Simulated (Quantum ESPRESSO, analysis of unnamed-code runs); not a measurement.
## Vibrations at H_P in BP (F-43m) from displaced atoms (Quantum ESPRESSO)

Aim: the highest vibrational modes at H_P in BP (F-43m), charge 0, from forces under small displacements. Model: a cell of 54 host atoms with 1 P taken out and 1 H put in.

Program: Quantum ESPRESSO 7.5. Level of theory: Quantum ESPRESSO plane-wave DFT, PBE, GBRV 1.5 PBE potentials; relaxation and finite-displacement force constants of a defect supercell. Results are calculated unless marked as measured.

## 1. The starting structure

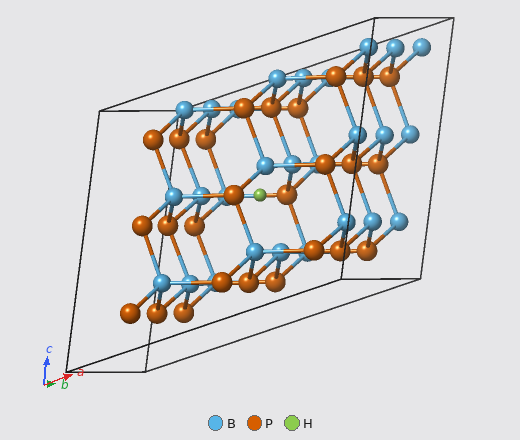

Start, viewed slightly off an axis; boron blue, phosphorus orange, hydrogen green.

The cell holds 54 atoms: 27 B, 26 P and 1 H. Cell: a = 9.645 Å, b = 9.645 Å, c = 9.645 Å, α = 60.0°, β = 60.0°, γ = 60.0°. It derives from BP. Nearest the centre at fractional (0.250, 0.583, 0.583): H10 at 0.01 Å, B17 at 1.94 Å, B29 at 1.96 Å, B33 at 1.96 Å, B35 at 1.98 Å, P16 at 3.20 Å, P26 at 3.20 Å, P6 at 3.21 Å.

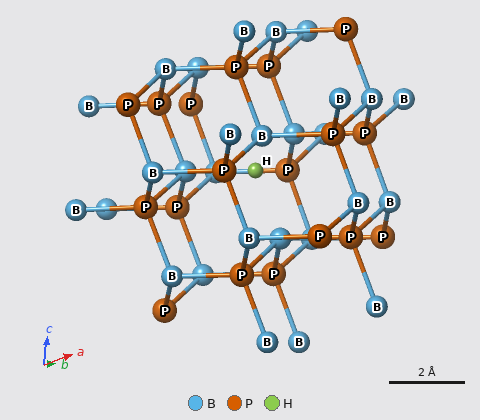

The atoms within 5 Å of the centre.

The host's cell was relaxed beforehand at this level; the supercell's shortest repeat is 9.6 Å, and it is sampled at the zone centre.

## 2. Relaxation

Harmonic modes want a structure without forces; the start is slightly displaced and has no symmetry.

File pw.in:

```
&CONTROL
  calculation = 'relax'
  prefix = 'pwscf'
  outdir = './tmp'
  pseudo_dir = './pseudo'
  tprnfor = .true.
  disk_io = 'low'
  nstep = 90
  forc_conv_thr = 0.00047
  etot_conv_thr = 0.0001
/
&SYSTEM
  ibrav = 0
  nat = 54
  ntyp = 3
  ecutwfc = 45
  ecutrho = 360
  nbnd = 114
  occupations = 'smearing'
  smearing = 'fd'
  degauss = 0.00073499
  nosym = .true.
/
&ELECTRONS
  conv_thr = 5d-08
  electron_maxstep = 100
  mixing_beta = 0.5
/
&IONS
  ion_dynamics = 'bfgs'
/
ATOMIC_SPECIES
B     10.8100 b_pbe_v1.4.uspp.F.UPF
P     30.9738 p_pbe_v1.5.uspp.F.UPF
H      1.0080 h_pbe_v1.4.uspp.F.UPF
CELL_PARAMETERS angstrom
   0.0000000000    6.8200207307    6.8200207307
   6.8200207307    0.0000000000    6.8200207307
   6.8200207307    6.8200207307    0.0000000000
ATOMIC_POSITIONS crystal
B      0.0000257083   -0.0006286490    0.0006313546
P      0.2493888668    0.2484300990    0.2496111272
B      0.0008664180   -0.0019489803    0.3354145939
P      0.2516134892    0.2491714505    0.5827972061
B     -0.0011713316    0.0011069950    0.6657915205
P      0.2472538938    0.2517396230    0.9164562983
B     -0.0013526902    0.3306352990   -0.0014835279
P      0.2491630256    0.5847669284    0.2480493439
B     -0.0031456375    0.3309435924    0.3360678337
H      0.2506636720    0.5829188739    0.5825629880
B      0.0000812278    0.3310999440    0.6655346650
P      0.2511681063    0.5803891298    0.9178319081
B      0.0003665434    0.6650165485    0.0015785897
P      0.2503144578    0.9164924909    0.2499284977
B      0.0029252325    0.6667300397    0.3305755642
P      0.2527777204    0.9141514544    0.5824457451
B      0.0037435517    0.6645996342    0.6673228448
P      0.2520349953    0.9159000463    0.9147955628
B      0.3342187871   -0.0010317524    0.0006165437
P      0.5834384790    0.2484087981    0.2530587507
B      0.3327403977    0.0008728506    0.3329072671
P      0.5837860779    0.2491157407    0.5816064689
B      0.3321488762   -0.0017265189    0.6703699329
P      0.5827275353    0.2462236564    0.9186952685
B      0.3351180397    0.3343133143   -0.0019986799
P      0.5818100316    0.5840459867    0.2508036263
B      0.3348132040    0.3309120616    0.3352043236
P      0.5839222234    0.5824788199    0.5835199300
B      0.3323124738    0.3343288524    0.6652372393
P      0.5858217394    0.5822813345    0.9167430499
B      0.3337211493    0.6655313393    0.0010822258
P      0.5828119160    0.9184711791    0.2505095415
B      0.3332776544    0.6630092979    0.3341515027
P      0.5842471038    0.9137735893    0.5817498944
B      0.3347068416    0.6634638608    0.6702302914
P      0.5847875380    0.9162967988    0.9156642288
B      0.6674066996    0.0008049688   -0.0011929575
P      0.9148711097    0.2516214051    0.2495220833
B      0.6657539872    0.0014841713    0.3319267721
P      0.9188911127    0.2481994806    0.5832468574
B      0.6657880645    0.0006177309    0.6662453570
P      0.9180183986    0.2494463004    0.9128265095
B      0.6680182891    0.3281413344    0.0005104141
P      0.9157613419    0.5859519763    0.2490457328
B      0.6662062897    0.3365410966    0.3304135851
P      0.9147076239    0.5846899228    0.5851476444
B      0.6669782142    0.3354380250    0.6642103625
P      0.9163350017    0.5819202167    0.9168857430
B      0.6673324461    0.6687656940   -0.0034760168
P      0.9179129977    0.9154496419    0.2508781236
B      0.6664549597    0.6656461976    0.3328265265
P      0.9159154069    0.9167582766    0.5832592287
B      0.6691143714    0.6678569073    0.6624443795
P      0.9166165925    0.9174586587    0.9143983598
K_POINTS gamma
```

On the command line:

```bash
OMP_NUM_THREADS=1 mpirun -n 4 pw.x -in pw.in > pw.out
```

Output:

```text
[shortened: banners, details of potentials and solvers, and blank lines are left out]
     gamma-point specific algorithms are used
     bravais-lattice index     =            0
     lattice parameter (alat)  =      18.2263  a.u.
     unit-cell volume          =    4281.3791 (a.u.)^3
     number of atoms/cell      =           54
     number of atomic types    =            3
     number of electrons       =       212.00
     number of Kohn-Sham states=          114
     kinetic-energy cutoff     =      45.0000  Ry
     charge density cutoff     =     360.0000  Ry
     scf convergence threshold =      5.0E-08
     mixing beta               =       0.5000
     number of iterations used =            8  plain     mixing
     energy convergence thresh.=      1.0E-04
     force convergence thresh. =      4.7E-04
     Exchange-correlation=  SLA  PW   PBX  PBC
                           (   1   4   3   4   0   0   0)
     nstep                     =           90
     crystal axes: (cart. coord. in units of alat)
               a(1) = (   0.000000   0.707107   0.707107 )
               a(2) = (   0.707107   0.000000   0.707107 )
               a(3) = (   0.707107   0.707107   0.000000 )
     PseudoPot. # 1 for B  read from file:
     b_pbe_v1.4.uspp.F.UPF
     Pseudo is Ultrasoft + core correction, Zval =  3.0
     PseudoPot. # 2 for P  read from file:
     p_pbe_v1.5.uspp.F.UPF
     Pseudo is Ultrasoft + core correction, Zval =  5.0
[...]
PseudoPot. # 3 for H  read from file:
     h_pbe_v1.4.uspp.F.UPF
     Pseudo is Ultrasoft, Zval =  1.0
     atomic species   valence    mass     pseudopotential
     B                 3.00    10.81000     B ( 1.00)
     P                 5.00    30.97380     P ( 1.00)
     H                 1.00     1.00800     H ( 1.00)
     No symmetry found
     site n.     atom                  positions (alat units)
         1        B      tau(   1) = (   0.0000019   0.0004646  -0.0004263  )
         2        P      tau(   2) = (   0.3521683   0.3528463   0.3520112  )
         3        B      tau(   3) = (   0.2357958   0.2377866  -0.0007655  )
         4        P      tau(   4) = (   0.5882907   0.5900175   0.3541084  )
[...]
number of k points=     1  Fermi-Dirac smearing, width (Ry)=  0.0007
                       cart. coord. in units 2pi/alat
        k(    1) = (   0.0000000   0.0000000   0.0000000), wk =   2.0000000
     Dense  grid:   246705 G-vectors     FFT dimensions: ( 120, 120, 120)
     Smooth grid:    87260 G-vectors     FFT dimensions: (  80,  80,  80)
     starting charge     211.9882, renormalised to     212.0000
     Self-consistent Calculation
     iteration #  1     ecut=    45.00 Ry     beta= 0.50
     total energy              =    -576.84709896 Ry
     estimated scf accuracy    <       4.05805505 Ry
     iteration #  2     ecut=    45.00 Ry     beta= 0.50
     total energy              =    -576.98714511 Ry
     estimated scf accuracy    <       0.98725875 Ry
     iteration #  3     ecut=    45.00 Ry     beta= 0.50
     total energy              =    -577.17964412 Ry
     estimated scf accuracy    <       1.47357954 Ry
[...]
estimated scf accuracy    <       0.03331500 Ry
     iteration # 10     ecut=    45.00 Ry     beta= 0.50
     total energy              =    -577.29483555 Ry
     estimated scf accuracy    <       0.02717741 Ry
[... 350 further cycles ...]
     iteration #  7     ecut=    45.00 Ry     beta= 0.50
     total energy              =    -577.56673977 Ry
     estimated scf accuracy    <          1.3E-09 Ry
     iteration #  8     ecut=    45.00 Ry     beta= 0.50
     End of self-consistent calculation
          k = 0.0000 0.0000 0.0000 ( 11038 PWs)   bands (ev):
    -6.5054  -4.6931  -4.6928  -4.6777  -4.6701  -4.6451  -4.6446  -4.6159
    -4.3849  -4.0050  -4.0044  -3.9815  -3.9811  -3.9441  -3.3329  -2.2583
    -2.2244  -2.2233  -2.1879  -2.1870  -2.1774  -2.1624  -2.1616  -2.1387
    -2.1232  -2.1223   0.4962   0.9910   0.9918   1.0039   1.0045   1.0197
[...]
the Fermi energy is     9.8194 ev
!    total energy              =    -577.56673977 Ry
     estimated scf accuracy    <          1.4E-10 Ry
     smearing contrib. (-TS)   =       0.00000000 Ry
     internal energy E=F+TS    =    -577.56673977 Ry
     The total energy is F=E-TS. E is the sum of the following terms:
     one-electron contribution =     159.50962854 Ry
     hartree contribution      =      41.34499738 Ry
     xc contribution           =    -237.75035320 Ry
     ewald contribution        =    -540.67101249 Ry
     convergence has been achieved in   8 iterations
     Forces acting on atoms (cartesian axes, Ry/au):
     atom    1 type  1   force =    -0.00036029    0.00013860    0.00008406
     atom    2 type  2   force =    -0.00004477    0.00009324   -0.00008567
     atom    3 type  1   force =    -0.00015858   -0.00031508   -0.00029553
     atom    4 type  2   force =     0.00005751    0.00000394   -0.00000983
[...]
Total force =     0.002450     Total SCF correction =     0.000021
     Energy error            =      1.2E-05 Ry
     Gradient error          =      6.0E-04 Ry/Bohr
     number of scf cycles    =  34
     number of bfgs steps    =  33
     energy             old  =    -577.5667277062 Ry
     energy             new  =    -577.5667397674 Ry
     CASE: energy            _new < energy            _old
     new trust radius        =       0.0067234250 bohr
     new conv_thr            =       0.0000000005 Ry
ATOMIC_POSITIONS (crystal)
B                0.0002731425       -0.0004572716       -0.0002477511
P                0.2518632563        0.2490104066        0.2491597850
B                0.0016196718       -0.0010747895        0.3326438428
P                0.2505127569        0.2511677595        0.5817902968
[...]
Self-consistent Calculation
     iteration #  1     ecut=    45.00 Ry     beta= 0.50
     total energy              =    -577.56674797 Ry
     estimated scf accuracy    <       0.00000640 Ry
     iteration #  2     ecut=    45.00 Ry     beta= 0.50
     total energy              =    -577.56674845 Ry
     estimated scf accuracy    <       0.00000131 Ry
     iteration #  3     ecut=    45.00 Ry     beta= 0.50
     total energy              =    -577.56674860 Ry
     estimated scf accuracy    <       0.00000088 Ry
[...]
estimated scf accuracy    <       0.00000002 Ry
     iteration #  6     ecut=    45.00 Ry     beta= 0.50
     total energy              =    -577.56674883 Ry
     estimated scf accuracy    <          2.8E-09 Ry
     iteration #  7     ecut=    45.00 Ry     beta= 0.50
     total energy              =    -577.56674883 Ry
     estimated scf accuracy    <          5.1E-10 Ry
     iteration #  8     ecut=    45.00 Ry     beta= 0.50
     End of self-consistent calculation
          k = 0.0000 0.0000 0.0000 ( 11038 PWs)   bands (ev):
    -6.5055  -4.6932  -4.6931  -4.6779  -4.6703  -4.6451  -4.6446  -4.6159
    -4.3852  -4.0051  -4.0047  -3.9815  -3.9810  -3.9439  -3.3327  -2.2582
    -2.2244  -2.2232  -2.1881  -2.1872  -2.1773  -2.1625  -2.1619  -2.1393
    -2.1231  -2.1223   0.4963   0.9910   0.9918   1.0041   1.0046   1.0198
[...]
the Fermi energy is     9.8191 ev
!    total energy              =    -577.56674883 Ry
     estimated scf accuracy    <          7.6E-11 Ry
     smearing contrib. (-TS)   =       0.00000000 Ry
     internal energy E=F+TS    =    -577.56674883 Ry
     The total energy is F=E-TS. E is the sum of the following terms:
     one-electron contribution =     159.49708778 Ry
     hartree contribution      =      41.35116108 Ry
     xc contribution           =    -237.75073462 Ry
     ewald contribution        =    -540.66426307 Ry
     convergence has been achieved in   8 iterations
     Forces acting on atoms (cartesian axes, Ry/au):
     atom    1 type  1   force =    -0.00016170    0.00003852    0.00005115
     atom    2 type  2   force =    -0.00015531    0.00012297   -0.00003990
     atom    3 type  1   force =    -0.00012618   -0.00026578   -0.00028359
     atom    4 type  2   force =     0.00022817   -0.00013488    0.00000444
[...]
Total force =     0.001986     Total SCF correction =     0.000016
     Energy error            =      9.1E-06 Ry
     Gradient error          =      3.9E-04 Ry/Bohr
     bfgs converged in  35 scf cycles and  34 bfgs steps
     (criteria: energy <  1.0E-04 Ry, force <  4.7E-04 Ry/Bohr)
     End of BFGS Geometry Optimization
     Final energy             =    -577.5667488340 Ry
Begin final coordinates
ATOMIC_POSITIONS (crystal)
B                0.0002731425       -0.0004572716       -0.0002477511
P                0.2518632563        0.2490104066        0.2491597850
B                0.0016196718       -0.0010747895        0.3326438428
P                0.2505127569        0.2511677595        0.5817902968
[...]
End final coordinates
   JOB DONE.
```

Run time: 11 min. Hardware: 4 MPI ranks of Arm Neoverse V2, shared host; peak memory 1.6 GiB; 46 min of CPU time.

Relaxation path (22 of 35):

```tsv
step	energy less that of the first step (eV)
0	0.0000
2	-0.8789
3	-0.9938
5	-1.2193
6	-1.3193
8	-1.5478
10	-1.9848
11	-2.2534
13	-2.5394
15	-3.0143
16	-3.2345
18	-3.4975
19	-3.5691
21	-3.6356
23	-3.6628
24	-3.6659
26	-3.6705
28	-3.6730
29	-3.6737
31	-3.6743
32	-3.6745
34	-3.6748
```

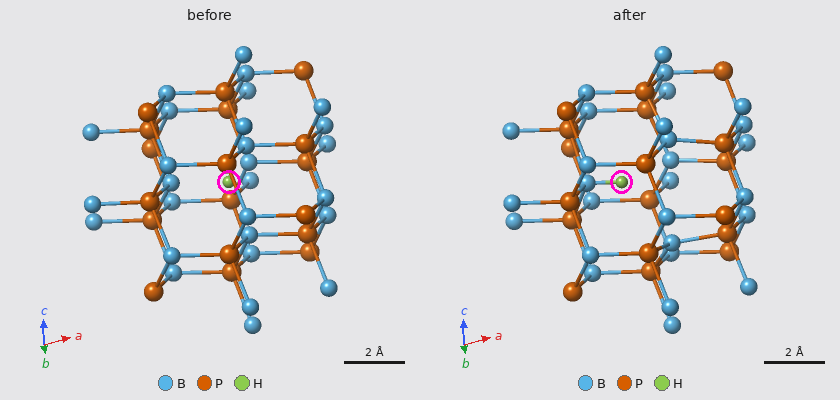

Before and after: the atoms that start within 5 Å of the centre. H10, which moves most, is ringed if it is among them.

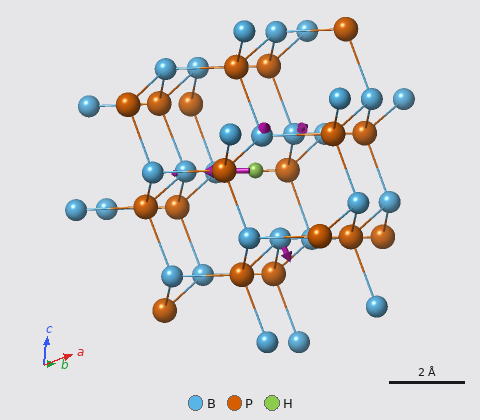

Displacements in the relaxation near the centre, exaggerated; the longest in the cell stands for 0.88 Å.

The atoms that moved most (Å):

```tsv
atom	dx	dy	dz	length
H10	0.502	-0.503	-0.514	0.877
B29	-0.180	0.194	-0.166	0.312
B33	-0.162	-0.169	0.199	0.307
B35	0.155	0.141	0.185	0.280
B17	0.049	-0.077	-0.062	0.110
B41	-0.029	0.030	0.024	0.048
B49	-0.017	0.043	-0.001	0.047
B9	-0.013	0.009	0.043	0.046
```

From the first step to the last the energy fell by 3.675 eV, and the largest move was 0.88 Å (H10).

## 3. Displaced atoms

Forces at +u and −u give one row of force constants by a central difference; the threshold is tighter, since small differences of forces are read.

5 atoms, the light atom and those nearest to it (H10, B17, P46, P48 and P52) are moved by ±0.015 Å along x, y and z, one at a time: 30 runs. The first:

File pw.in:

```
&CONTROL
  calculation = 'scf'
  prefix = 'pwscf'
  outdir = './tmp'
  pseudo_dir = './pseudo'
  tprnfor = .true.
  disk_io = 'low'
/
&SYSTEM
  ibrav = 0
  nat = 54
  ntyp = 3
  ecutwfc = 45
  ecutrho = 360
  nbnd = 114
  occupations = 'smearing'
  smearing = 'fd'
  degauss = 0.00073499
  nosym = .true.
/
&ELECTRONS
  conv_thr = 1d-09
  electron_maxstep = 100
  mixing_beta = 0.5
  startingpot = 'file'
  startingwfc = 'file'
/
ATOMIC_SPECIES
B     10.8100 b_pbe_v1.4.uspp.F.UPF
P     30.9738 p_pbe_v1.5.uspp.F.UPF
H      1.0080 h_pbe_v1.4.uspp.F.UPF
CELL_PARAMETERS angstrom
   0.0000000000    6.8200207307    6.8200207307
   6.8200207307    0.0000000000    6.8200207307
   6.8200207307    6.8200207307    0.0000000000
ATOMIC_POSITIONS crystal
B      0.0002731425   -0.0004572716   -0.0002477511
P      0.2518632563    0.2490104066    0.2491597850
[... 7 atom lines left out ...]
H      0.1381893475    0.6199763194    0.6213347481
[... 5 atom lines left out ...]
P      0.2506212137    0.9153164725    0.5816840514
B     -0.0100512057    0.6692711979    0.6698657552
[... 11 atom lines left out ...]
B      0.3475096136    0.2947663366    0.6784376851
[... 3 atom lines left out ...]
B      0.3473547578    0.6781226660    0.2953397030
[... 1 atom line left out ...]
B      0.3473020810    0.6780595282    0.6783364496
[... 18 atom lines left out ...]
P      0.9181287616    0.9159585649    0.9160752819
K_POINTS gamma
```

Output:

```text
[shortened: banners, details of potentials and solvers, and blank lines are left out]
[banner, memory and clock lines left out]
     gamma-point specific algorithms are used
     bravais-lattice index     =            0
     lattice parameter (alat)  =      18.2263  a.u.
     unit-cell volume          =    4281.3791 (a.u.)^3
     number of atoms/cell      =           54
     number of atomic types    =            3
     number of electrons       =       212.00
     number of Kohn-Sham states=          114
     kinetic-energy cutoff     =      45.0000  Ry
     charge density cutoff     =     360.0000  Ry
     scf convergence threshold =      1.0E-09
     mixing beta               =       0.5000
     number of iterations used =            8  plain     mixing
     Exchange-correlation=  SLA  PW   PBX  PBC
                           (   1   4   3   4   0   0   0)
     crystal axes: (cart. coord. in units of alat)
               a(1) = (   0.000000   0.707107   0.707107 )
[...]
The initial density is read from file :
     ./tmp/pwscf.save/charge-density
     Self-consistent Calculation
     iteration #  1     ecut=    45.00 Ry     beta= 0.50
     total energy              =    -577.56651995 Ry
     estimated scf accuracy    <       0.00065102 Ry
     iteration #  2     ecut=    45.00 Ry     beta= 0.50
[...]
total energy              =    -577.56667079 Ry
     estimated scf accuracy    <          2.0E-09 Ry
     iteration # 10     ecut=    45.00 Ry     beta= 0.50
[...]
k = 0.0000 0.0000 0.0000 ( 11038 PWs)   bands (ev):
    -6.5057  -4.6935  -4.6932  -4.6780  -4.6706  -4.6453  -4.6448  -4.6163
[...]
the Fermi energy is     9.8193 ev
!    total energy              =    -577.56667079 Ry
     estimated scf accuracy    <          2.6E-10 Ry
[...]
convergence has been achieved in  10 iterations
     Forces acting on atoms (cartesian axes, Ry/au):
     atom    1 type  1   force =    -0.00021069    0.00005497    0.00006763
[...]
Total force =     0.011986     Total SCF correction =     0.000031
```

It took 19 s on 4 MPI ranks; peak memory 1.5 GiB; 75 s of CPU time.

Force on H10 when it is itself moved (eV/Å):

```tsv
move	Fx	Fy	Fz
−x	0.1603	-0.1107	-0.1009
+x	-0.1485	0.1117	0.1201
−y	-0.1073	0.1522	0.1198
+y	0.1151	-0.1554	-0.1006
−z	-0.1066	0.1106	0.1598
+z	0.1144	-0.1098	-0.1448
```

The 30 runs took 10 min together.

## 4. The modes

The force constants among the moved atoms are symmetrised, corrected on the diagonal by the sum over all atoms, weighted by the masses and diagonalised.

Frequencies (cm⁻¹): 311, 311, 358, 421, 421, 422, 455, 455, 455, 574, 717, 718, 938, 938, 2701.

The highest, neighbours within 1.3 cm⁻¹ together:

```tsv
mode (cm⁻¹)	modes	mostly on	share
2701	1	H10	0.92
938	2	H10	0.76
717	2	B17	0.59
574	1	B17	0.58
455	3	3 P atoms	1.00
421	3	3 P atoms	0.99
```

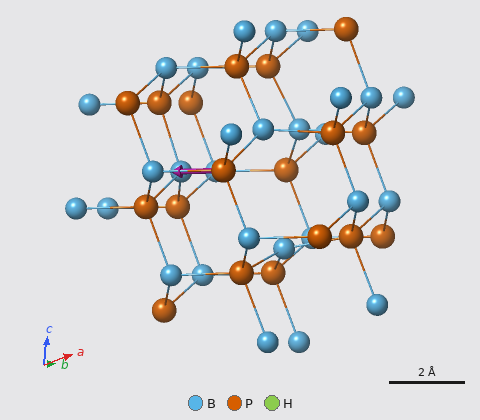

Displacements in the mode at 2701 cm⁻¹; arrows are exaggerated. H lies hidden behind other atoms in this view.

With one mass changed (modes that lie mostly on that atom and can be followed):

```tsv
atom	new mass (u)	mode (cm⁻¹)	with the new mass (cm⁻¹)	old over new
H10	2.014	2701	1986	1.360
```

## 5. Results

- atoms displaced: 5
- highest modes: 2701, 938 (2 modes), 717 (2 modes), 574 cm⁻¹
- highest mode lies on: H10, share 0.92

**Reading.** The highest mode lies at 2701 cm⁻¹, with a share of 0.92 on H10. In the relaxed cell the nearest neighbours of H10 are B17 at 1.18 Å, P46 at 2.54 Å and P48 at 2.55 Å. Whether the electrons beyond those of H⁺ bind to the hydrogen or fill the cell's lowest conduction state wasn't tested here. A mass of 2.01 u on H10 moves the 2701 cm⁻¹ mode to 1986 cm⁻¹, a ratio of 1.360 against 1.414 for the atom alone on a fixed wall. The host's spectrum isn't part of this session; modes inside it are discrete here only because the other atoms are held. The runs told in this session's steps took 21 min of wall time together, on 4 MPI ranks. Limits: harmonic modes at zero temperature, one cell at the zone centre, and PBE's own bond lengths, which move frequencies by a few per cent; hydrogen in a bridge or a short hydrogen bond is strongly anharmonic, and modes on the outer displaced atoms depend on the cut.

[Logs are printed without paths, hosts, clocks, repeated set-up lines and the standing remarks that a program may print on its own settings, such as how far it seeks lower states.]

[Hosts, paths, dates, database ids (printed as entryN), source tags and the programs' standing remarks are cut or masked in the printed files.]
